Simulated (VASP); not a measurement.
# Structure of HfO₂

HfO₂ (space group Pca2₁, No. 29), with a = 5.163 Å, b = 4.961 Å and c = 4.980 Å. The picture shows the structure after relaxing cell and atoms with LDA in VASP.

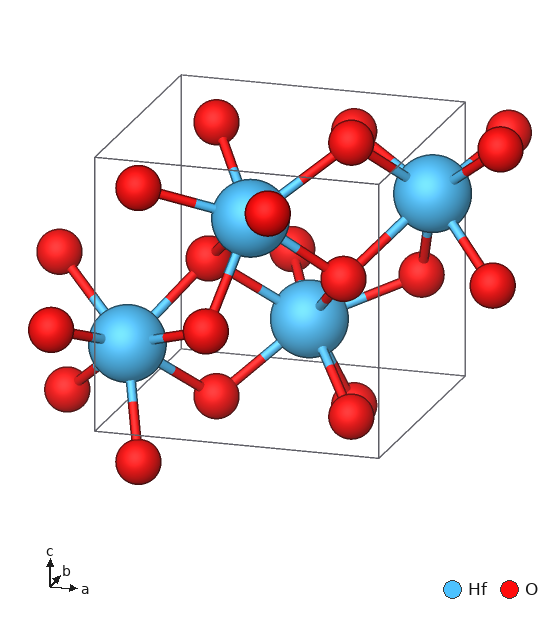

Thin lines mark the conventional cell. Atoms beyond the cell are drawn where they complete the neighbours of those inside.

Around each Hf lie seven O, 2.01–2.20 Å away. Taken together, the bonds run through the whole crystal in three dimensions.

The conventional cell holds 4 formula units in 127.5 Å³, which makes a density of 10.96 g/cm³.

The run (VASP, cell relaxation, LDA, HfO2, 12 atoms, k-mesh 4×4×4, cutoff 560 eV) took 22 s on 16 MPI ranks of AMD EPYC 9R45 (Zen 5), shared host.
